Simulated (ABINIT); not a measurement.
Run report: BeAu3, positron calculation (part 1 of 2)

BeAu3 (4 atoms in the cell), computed with Kohn-Sham DFT of a periodic cell, WC, JTH PAW PBE v2.0, no spin polarisation (ABINIT 10.8.3).

The structure derives from a Materials Project entry.

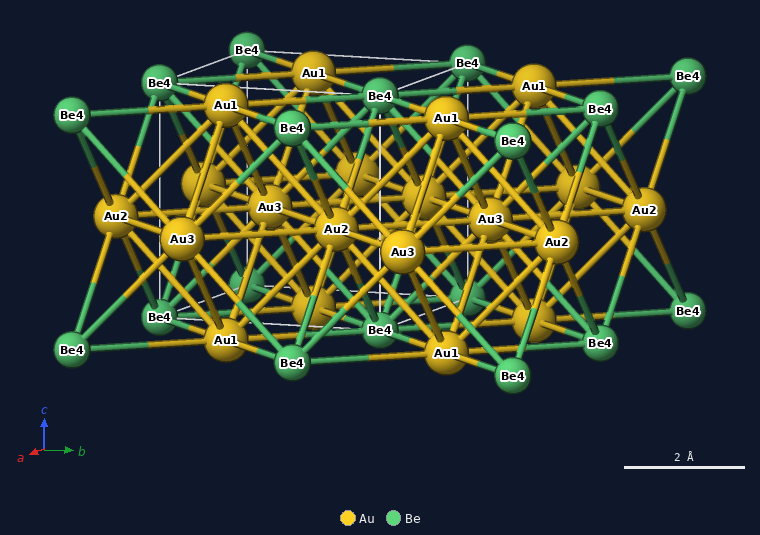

The structure as given in the input (ball-and-stick view of the cell of the calculation, repeated 2 × 2 × 1, seen slightly off an axis; atoms are numbered from 1 in the order of the input). An atom can appear more than once, as a periodic image. Near neighbours in the periodic cell (some may lie outside the picture): Au has 8 Au at 2.80 Å and 4 Be at 2.80 Å; Be has 12 Au at 2.80 Å.

## Input
```
# Datasets
ndtset 2

# Pseudopotentials
pp_dirpath "./"
pseudos "Au.GGA_PBE-JTH.xml, Be.GGA_PBE-JTH.xml"

# Structure
acell 3.95483618 3.95483618 3.95483618 Angstrom
rprim
     1.0000000000     0.0000000000     0.0000000000
     0.0000000000     1.0000000000     0.0000000000
     0.0000000000     0.0000000000     1.0000000000
ntypat 2
znucl 79 4
natom 4
typat 1 1 1 2
chkprim 0
chksymtnons 0
tolsym 1.0e-6
xred
            1/2            1/2            0.0
            1/2            0.0            1/2
            0.0            1/2            1/2
            0.0            0.0            0.0

# Plane-wave basis
ecut 20.0
pawecutdg 40.0
ecutsm 0.5

# Exchange and correlation
ixc 23

# SCF cycle
nstep 80

# Output
iomode 3
prteig 0
prtebands 0
prtwf 0

# Dataset 1: electrons
kptopt1 1
ngkpt1 5 5 5
nshiftk1 1
shiftk1 0.0 0.0 0.0
nband1 23
occopt1 4
tsmear1 0.1 eV
tolvrs1 1.0e-10
prtden1 1

# Dataset 2: positron in the electrons' density
positron2 1
ixcpositron2 11
getden2 1
kptopt2 0
nkpt2 1
kpt2 0.0 0.0 0.0
nband2 1
occopt2 2
occ2 1.0
posocc2 1.0
toldfe2 1.0e-7
nline2 10
nnsclo2 2
optforces2 0
optstress2 0
prtden2 0
```

Command:
```bash
abinit run.abi > log 2>&1
```

## Output
```
.Version 10.8.3 of ABINIT
 DATASET    1 : space group Pm -3 m (#221); Bravais cP (primitive cubic)
================================================================================
 Values of the parameters that define the memory need for DATASET  1.
     intxc =       0    ionmov =       0      iscf =      17    lmnmax =      18
     lnmax =       6     mgfft =      32  mpssoang =       3    mqgrid =    3001
     natom =       4  nloc_mem =       2    nspden =       1   nspinor =       1
    nsppol =       1      nsym =      48    n1xccc =       1    ntypat =       2
    occopt =       4   xclevel =       2
       mpw =        1795          nfft =       32768          nkpt =          10
 PAW method is used; the additional fine FFT grid is defined by:
   mgfftf=        45    nfftf =     91125
================================================================================
================================================================================

 DATASET    2 : space group Pm -3 m (#221); Bravais cP (primitive cubic)
================================================================================
 Values of the parameters that define the memory need for DATASET  2.
     intxc =       0    ionmov =       0      iscf =      17    lmnmax =      18
     lnmax =       6     mgfft =      32  mpssoang =       3    mqgrid =    3001
     natom =       4  nloc_mem =       2    nspden =       1   nspinor =       1
    nsppol =       1      nsym =      48    n1xccc =       1    ntypat =       2
    occopt =       2   xclevel =       2
       mpw =         896          nfft =       32768          nkpt =           1
 PAW method is used; the additional fine FFT grid is defined by:
   mgfftf=        45    nfftf =     91125
================================================================================
================================================================================

--------------------------------------------------------------------------------
------------- Echo of variables that govern the present computation ------------
--------------------------------------------------------------------------------
 -outvars: echo values of preprocessed input variables --------
            acell      7.4735572530E+00  7.4735572530E+00  7.4735572530E+00 Bohr
              amu      1.96966540E+02  9.01218200E+00
          chkprim           0
      chksymtnons           0
             ecut      2.00000000E+01 Hartree
           ecutsm      5.00000000E-01 Hartree
           getden1          0
           getden2          1
              ixc          23
      ixcpositron1          1
      ixcpositron2         11
           jdtset        1    2
           kptopt1          1
           kptopt2          0
         kptrlatt        5    0    0      0    5    0      0    0    5
          kptrlen1     3.73677863E+01
          kptrlen2     3.00000000E+01
            natom           4
            nband1         23
            nband2          1
           ndtset           2
            ngfft          32      32      32
          ngfftdg          45      45      45
             nkpt1         10
             nkpt2          1
            nline1          4
            nline2         10
           nnsclo1          0
           nnsclo2          2
            nstep          80
             nsym          48
           ntypat           2
           occopt1          4
           occopt2          2
        optforces1          2
        optforces2          0
        optstress1          1
        optstress2          0
        pawecutdg      4.00000000E+01 Hartree
         positron1          0
         positron2          1
           prtden1          1
           prtden2          0
        prtebands           0
           prteig           0
            prtwf           0
           shiftk1     0.00000000E+00  0.00000000E+00  0.00000000E+00
           shiftk2     5.00000000E-01  5.00000000E-01  5.00000000E-01
          spgroup         221
           toldfe1     0.00000000E+00 Hartree
           toldfe2     1.00000000E-07 Hartree
           tolsym      1.00000000E-06
           tolvrs1     1.00000000E-10
           tolvrs2     0.00000000E+00
           tsmear1     3.67493222E-03 Hartree
           tsmear2     1.00000000E-02 Hartree
            typat      1  1  1  2
           useylm           1
           xangst      1.9774180900E+00  1.9774180900E+00  0.0000000000E+00
                       1.9774180900E+00  0.0000000000E+00  1.9774180900E+00
                       0.0000000000E+00  1.9774180900E+00  1.9774180900E+00
                       0.0000000000E+00  0.0000000000E+00  0.0000000000E+00
            xcart      3.7367786265E+00  3.7367786265E+00  0.0000000000E+00
                       3.7367786265E+00  0.0000000000E+00  3.7367786265E+00
                       0.0000000000E+00  3.7367786265E+00  3.7367786265E+00
                       0.0000000000E+00  0.0000000000E+00  0.0000000000E+00
             xred      5.0000000000E-01  5.0000000000E-01  0.0000000000E+00
                       5.0000000000E-01  0.0000000000E+00  5.0000000000E-01
                       0.0000000000E+00  5.0000000000E-01  5.0000000000E-01
                       0.0000000000E+00  0.0000000000E+00  0.0000000000E+00
            znucl       79.00000    4.00000

================================================================================

 chkinp: Checking input parameters for consistency, jdtset=   1.

 chkinp: Checking input parameters for consistency, jdtset=   2.

================================================================================
== DATASET  1 ==================================================================

--- !DatasetInfo
iteration_state: {dtset: 1, }
dimensions: {natom: 4, nkpt: 10, mband: 23, nsppol: 1, nspinor: 1, nspden: 1, mpw: 1795, }
cutoff_energies: {ecut:  20.0, pawecutdg:  40.0, }
electrons: {nelect:   3.70000000E+01, charge:   0.00000000E+00, occopt:   4.00000000E+00, tsmear:   3.67493222E-03, }
meta: {optdriver: 0, ionmov: 0, optcell: 0, iscf: 17, paral_kgb: 0, }
...

 Exchange-correlation functional for the present dataset will be:
  GGA: Wu Cohen functional - ixc=23
  Z. Wu and R. E. Cohen, PRB 73, 235116 (2006)

 Real(R)+Recip(G) space primitive vectors, cartesian coordinates (Bohr,Bohr^-1):
 R(1)=  7.4735573  0.0000000  0.0000000  G(1)=  0.1338051  0.0000000  0.0000000
 R(2)=  0.0000000  7.4735573  0.0000000  G(2)=  0.0000000  0.1338051  0.0000000
 R(3)=  0.0000000  0.0000000  7.4735573  G(3)=  0.0000000  0.0000000  0.1338051
 Unit cell volume ucvol=  4.1742850E+02 bohr^3
 Angles (23,13,12)=  9.00000000E+01  9.00000000E+01  9.00000000E+01 degrees

 Coarse grid specifications (used for wave-functions):

 getcut: wavevector=  0.0000  0.0000  0.0000  ngfft=  32  32  32
         ecut(hartree)=     20.000   => boxcut(ratio)=   2.12688

 Fine grid specifications (used for densities):

 getcut: wavevector=  0.0000  0.0000  0.0000  ngfft=  45  45  45
         ecut(hartree)=     40.000   => boxcut(ratio)=   2.06790

--- Pseudopotential description ------------------------------------------------
- pspini: atom type   1  psp file is ./Au.GGA_PBE-JTH.xml
 Pseudopotential format is: paw10
 basis_size (lnmax)=  6 (lmn_size= 18), orbitals=   0   0   1   1   2   2
 Spheres core radius: rc_sph= 2.50869560
 Shapefunction is SIN type: shapef(r)=[sin(pi*r/rshp)/(pi*r/rshp)]**2
 Radius for shape functions =  2.26305713
 Compensation charge density is not taken into account in XC energy/potential

- pspini: atom type   2  psp file is ./Be.GGA_PBE-JTH.xml
 Pseudopotential format is: paw10
 basis_size (lnmax)=  4 (lmn_size=  8), orbitals=   0   0   1   1
 Spheres core radius: rc_sph= 1.60727588
 Shapefunction is SIN type: shapef(r)=[sin(pi*r/rshp)/(pi*r/rshp)]**2
 Radius for shape functions =  1.40108027
 Compensation charge density is not taken into account in XC energy/potential

   4.05564952E+03                                ecore*ucvol(ha*bohr**3)
--------------------------------------------------------------------------------

================================================================================

--- !BeginCycle
iteration_state: {dtset: 1, }
solver: {iscf: 17, nstep: 80, nline: 4, wfoptalg: 10, }
tolerances: {tolvrs: 1.00E-10, }
...

     iter   Etot(hartree)      deltaE(h)  residm     nres2
 ETOT  1  -115.46017173079    -1.155E+02 4.676E+01 3.936E+01
 ETOT  2  -117.56600339630    -2.106E+00 3.320E-02 3.908E+01
 ETOT  3  -117.34242718241     2.236E-01 4.617E-02 8.122E+00
 ETOT  4  -117.34171679915     7.104E-04 1.168E-02 5.146E+00
 ETOT  5  -117.33103616570     1.068E-02 1.767E-03 1.704E+00
 ETOT  6  -117.33284165976    -1.805E-03 1.191E-03 6.088E-01
 ETOT  7  -117.33269308201     1.486E-04 4.163E-04 3.840E-01
 ETOT  8  -117.33224560590     4.475E-04 3.059E-04 1.129E-02
 ETOT  9  -117.33240368006    -1.581E-04 1.118E-04 3.214E-03
 ETOT 10  -117.33240520687    -1.527E-06 1.089E-04 2.473E-03
 ETOT 11  -117.33240860885    -3.402E-06 7.971E-05 8.041E-04
 ETOT 12  -117.33240671501     1.894E-06 7.971E-05 1.681E-04
 ETOT 13  -117.33240692090    -2.059E-07 5.754E-05 3.151E-05
 ETOT 14  -117.33240695380    -3.290E-08 5.431E-05 5.424E-06
 ETOT 15  -117.33240695712    -3.328E-09 4.144E-05 5.093E-06
 ETOT 16  -117.33240694365     1.348E-08 3.607E-05 9.800E-07
 ETOT 17  -117.33240694380    -1.504E-10 2.875E-05 2.407E-08
 ETOT 18  -117.33240694393    -1.346E-10 2.341E-05 3.862E-09
 ETOT 19  -117.33240694396    -2.281E-11 1.881E-05 3.077E-10
 ETOT 20  -117.33240694396    -6.423E-12 2.149E-05 2.853E-10
 ETOT 21  -117.33240694396     2.998E-12 2.030E-05 2.992E-11

 At SCF step   21       nres2   =  2.99E-11 < tolvrs=  1.00E-10 =>converged.

 Cartesian components of stress tensor (hartree/bohr^3)
  sigma(1 1)=  4.51729134E-07  sigma(3 2)=  0.00000000E+00
  sigma(2 2)=  4.51729134E-07  sigma(3 1)=  0.00000000E+00
  sigma(3 3)=  4.51729134E-07  sigma(2 1)=  0.00000000E+00

--- !ResultsGS
iteration_state: {dtset: 1, }
comment   : Summary of ground state results
lattice_vectors:
- [  7.4735573,   0.0000000,   0.0000000, ]
- [  0.0000000,   7.4735573,   0.0000000, ]
- [  0.0000000,   0.0000000,   7.4735573, ]
lattice_lengths: [   7.47356,    7.47356,    7.47356, ]
lattice_angles: [ 90.000,  90.000,  90.000, ] # degrees, (23, 13, 12)
lattice_volume:   4.1742850E+02
convergence: {deltae:  2.998E-12, res2:  2.992E-11, residm:  2.030E-05, diffor: null, }
etotal    :  -1.17332407E+02
entropy   :   0.00000000E+00
fermie    :   2.71646092E-01
cartesian_stress_tensor: # hartree/bohr^3
- [  4.51729134E-07,   0.00000000E+00,   0.00000000E+00, ]
- [  0.00000000E+00,   4.51729134E-07,   0.00000000E+00, ]
- [  0.00000000E+00,   0.00000000E+00,   4.51729134E-07, ]
pressure_GPa:  -1.3290E-02
xred      :
- [  5.0000E-01,   5.0000E-01,   0.0000E+00, Au]
- [  5.0000E-01,   0.0000E+00,   5.0000E-01, Au]
- [  0.0000E+00,   5.0000E-01,   5.0000E-01, Au]
- [  0.0000E+00,   0.0000E+00,   0.0000E+00, Be]
cartesian_forces: # hartree/bohr
- [ -0.00000000E+00,  -0.00000000E+00,  -0.00000000E+00, ]
- [ -0.00000000E+00,  -0.00000000E+00,  -0.00000000E+00, ]
- [ -0.00000000E+00,  -0.00000000E+00,  -0.00000000E+00, ]
- [ -0.00000000E+00,  -0.00000000E+00,  -0.00000000E+00, ]
force_length_stats: {min:   0.00000000E+00, max:   0.00000000E+00, mean:   0.00000000E+00, }
...

 Integrated electronic density in atomic spheres:
 ------------------------------------------------
 Atom  Sphere_radius  Integrated_density
    1        2.50870          9.55012330
    2        2.50870          9.55012330
    3        2.50870          9.55012330
    4        1.60728          2.37636234

================================================================================

 ----iterations are completed or convergence reached----
```

Timing: the ABINIT run behind this (4 atoms in its input) took 65 s of wall time on one thread of AMD EPYC 7571. The host was shared with other jobs.
